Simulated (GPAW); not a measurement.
# X-ray absorption near the Zr L₃ edge of ZrIr: what the core hole does

ZrIr in the cubic space group Pm3̄m, with a = 3.318 Å. The absorbing Zr atom has eight Ir at 2.87 Å and six Zr at 3.32 Å as nearest neighbours. The Zr L₃ edge was computed with LDA in GPAW, from dipole transitions into the empty bands. Each line is drawn as a Gaussian of 1.57 eV full width that widens to 3.5 eV at 25 eV.

Both curves are for the same site and scaled to the same mean over the first 20 eV, so a change of the whole doesn't show. Each counts energy from its own Fermi level.

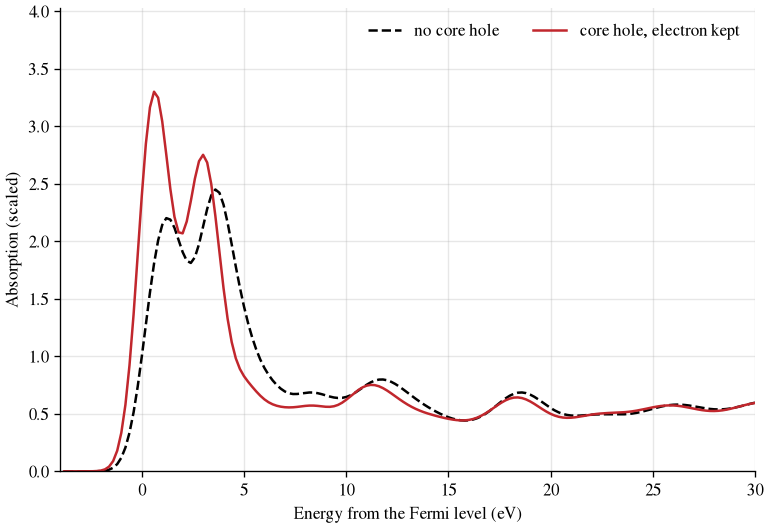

Point by point the curves differ by up to 49 % of the greatest height. A strong maximum moves from 1.3 to 0.6 eV and grows to 1.5 times its height. The L₂ edge, which follows at higher energy, isn't included. The holes repeat every 5.7 Å, close enough that they may still act on each other.

Measured cost of the runs behind these results (GPAW, LDA, ZrIr, cutoff 430 eV), all on 4 MPI ranks of Intel Xeon 6975P-C (Granite Rapids), shared host:

| run | atoms | k-mesh | spectrum's k-mesh | empty bands | core hole | wall time |
| --- | --- | --- | --- | --- | --- | --- |
| SCF | 2 | 8×8×8 | – | – | – | 3.7 s |
| core-level spectrum | 2 | 10×10×10 | 8×8×8 | 35 | – | 12 s |
| core-level spectrum | 8 | 5×5×5 | 6×6×6 | 130 | XCH | 91 s |
